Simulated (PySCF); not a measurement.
**BeH2 (SMILES [H][Be][H]): B3LYP/def2-SVP**

Aim: the vertical ionisation energy of BeH2 at B3LYP/def2-SVP, from 2 runs. 

The results are computed with PySCF 2.14.0.

7 further runs of the same task are left out: 7 set aside as unsound or not needed.

**1. The molecule**

The species is BeH2 (3 atoms), meant as a singlet with charge 0. As SMILES, `[H][Be][H]`. Geometry: a GFN2-xTB relaxation, a rough one for these elements and not checked as a minimum.

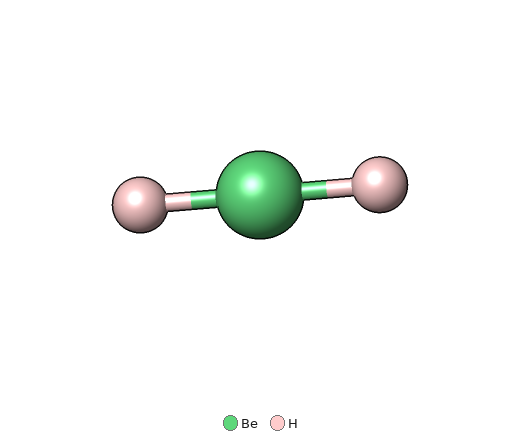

The structure, seen from a chosen angle (beryllium green, hydrogen pink).

**2. A single-point energy at B3LYP/def2-SVP**

The input, run.py:

```python
# BeH2
from pyscf import gto, dft

molecule = gto.M(
    atom='''
Be    -0.001587    -0.000907    -0.000057
H     -0.034355    -0.043029     2.417186
H      0.035961     0.043936    -2.417149
''',
    max_memory=1860,
    unit='bohr',
    basis='def2-svp',
    verbose=4,
)

mf = dft.RKS(molecule, xc='b3lyp')
mf.grids.level = 5
mf.conv_tol = 1e-10
mf.kernel()
if not mf.converged:
    mf = mf.newton().run(mf.mo_coeff, mf.mo_occ)

e_final = mf.e_tot
print('Final energy', e_final)
```

Run with:

```console
$ OMP_NUM_THREADS=1 python run.py
```

Log:

```text
PySCF version 2.14.0

[INPUT] num. atoms = 3
[INPUT] num. electrons = 6
[INPUT] charge = 0
[INPUT] spin (= nelec alpha-beta = 2S) = 0
[INPUT] symmetry False subgroup None
[INPUT] Mole.unit = bohr
[INPUT] Symbol           X                Y                Z      unit          X                Y                Z       unit  Magmom
[INPUT]  1 Be    -0.000839804234  -0.000479963730  -0.000030163101 AA   -0.001587000000  -0.000907000000  -0.000057000000 Bohr   0.0
[INPUT]  2 H     -0.018179883081  -0.022769966209   1.279119745755 AA   -0.034355000000  -0.043029000000   2.417186000000 Bohr   0.0
[INPUT]  3 H      0.019029741682   0.023249929939  -1.279100166198 AA    0.035961000000   0.043936000000  -2.417149000000 Bohr   0.0

nuclear repulsion = 3.51556988942515
number of shells = 11
number of NR pGTOs = 33
number of NR cGTOs = 19
basis = def2-svp
ecp = {}

******** <class 'pyscf.dft.rks.RKS'> ********
method = RKS
initial guess = minao
damping factor = 0
level_shift factor = 0
DIIS = <class 'pyscf.scf.diis.CDIIS'>
diis_start_cycle = 1
diis_space = 8
diis_damp = 0
SCF conv_tol = 1e-10
SCF conv_tol_grad = None
SCF max_cycles = 50
direct_scf = True
direct_scf_tol = 1e-13
XC library pyscf.dft.libxc version 7.0.0
    S. Lehtola, C. Steigemann, M. J.T. Oliveira, and M. A.L. Marques.,  SoftwareX 7, 1–5 (2018)
XC functionals = b3lyp
    P. J. Stephens, F. J. Devlin, C. F. Chabalowski, and M. J. Frisch.,  J. Phys. Chem. 98, 11623 (1994)
radial grids:
    Treutler-Ahlrichs [JCP 102, 346 (1995); DOI:10.1063/1.469408] (M4) radial grids

becke partition: Becke, JCP 88, 2547 (1988); DOI:10.1063/1.454033
pruning grids: <function nwchem_prune>
grids dens level: 5
symmetrized grids: False
atomic radii adjust function: <function treutler_atomic_radii_adjust>
small_rho_cutoff = 0
Set gradient conv threshold to 1e-05
Initial guess from minao.
tot grids = 89200
init E= -15.7342076548266
  HOMO = -0.360975825860478  LUMO = -0.06764685686186  gap/eV = 7.98189
cycle= 1 E= -15.8964376548781  delta_E= -0.162  |g|= 0.117  |ddm|= 1.53
  HOMO = -0.302160048844394  LUMO = -0.030618361501072  gap/eV = 7.38903
cycle= 2 E= -15.901993371797  delta_E= -0.00556  |g|= 0.0289  |ddm|= 0.22
  HOMO = -0.322040510352578  LUMO = -0.0360616695331315  gap/eV = 7.78188
cycle= 3 E= -15.9024187020973  delta_E= -0.000425  |g|= 0.00187  |ddm|= 0.0481
  HOMO = -0.321761193886192  LUMO = -0.0361541188715208  gap/eV = 7.77176
cycle= 4 E= -15.9024202174673  delta_E= -1.52e-06  |g|= 0.000182  |ddm|= 0.00411
  HOMO = -0.32165586874209  LUMO = -0.0360599765802684  gap/eV = 7.77146
cycle= 5 E= -15.9024202360253  delta_E= -1.86e-08  |g|= 6.38e-06  |ddm|= 0.000486
  HOMO = -0.321659111391243  LUMO = -0.0360629106891065  gap/eV = 7.77147
cycle= 6 E= -15.9024202360462  delta_E= -2.09e-11  |g|= 1.2e-07  |ddm|= 1.58e-05
  HOMO = -0.321658994869437  LUMO = -0.0360628063783554  gap/eV = 7.77147
Extra cycle  E= -15.9024202360462  delta_E= 2.49e-14  |g|= 3.22e-08  |ddm|= 4.43e-07
converged SCF energy = -15.9024202360462
Final energy -15.902420236046218
```

Run time: 1.4 s. Hardware: 1 thread of Arm Neoverse V1, shared host; peak memory 0.17 GiB.

**3. The doublet cation at the same level**

The input, input.xyz:

```xyz
3

Be    -0.000840    -0.000480    -0.000030
H     -0.018180    -0.022770     1.279120
H      0.019030     0.023250    -1.279100
```

The input, calc.py:

```python
from pyscf import gto, dft

system = gto.M(
    atom='input.xyz',
    basis='def2-svp',
    charge=1,
    max_memory=1860,
    verbose=3,
    spin=1,
)

ks = dft.UKS(system, xc='b3lyp')
ks.grids.level = 5
ks.conv_tol = 1e-10
ks.kernel()
if not ks.converged:
    ks = ks.newton().run(ks.mo_coeff, ks.mo_occ)

e_final = ks.e_tot
print('E(%s) = %.9f' % ('B3LYP', e_final))
```

Run with:

```console
$ OMP_NUM_THREADS=1 python calc.py
```

Log:

```text
converged SCF energy = -15.4591855775316  <S^2> = 0.76200314  2S+1 = 2.0119673
E(B3LYP) = -15.459185578
```

Run time: 2.2 s. Hardware: 1 thread of Arm Neoverse V1, shared host; peak memory 0.18 GiB.

**4. Outcome**

Level: B3LYP/def2-SVP.

```
                                          quantity         value
                        singlet BeH2: total energy  -15.90242 Eh
                       singlet BeH2: dipole moment        0.00 D
                         singlet BeH2: HOMO energy      -8.75 eV
                         singlet BeH2: LUMO energy      -0.98 eV
                       singlet BeH2: HOMO–LUMO gap       7.77 eV
                      doublet cation: total energy  -15.45919 Eh
doublet cation: HOMO energy (highest over α and β)     -17.66 eV
 doublet cation: LUMO energy (lowest over α and β)     -15.44 eV
                              doublet cation: ⟨S²⟩         0.762
vertical ionisation energy (to the doublet cation)     12.061 eV
```

What this shows: Removing an electron at fixed nuclei costs 12.06 eV (278 kcal/mol). −ε(HOMO) before ionisation, 8.75 eV, is 3.31 eV below this ionisation energy.
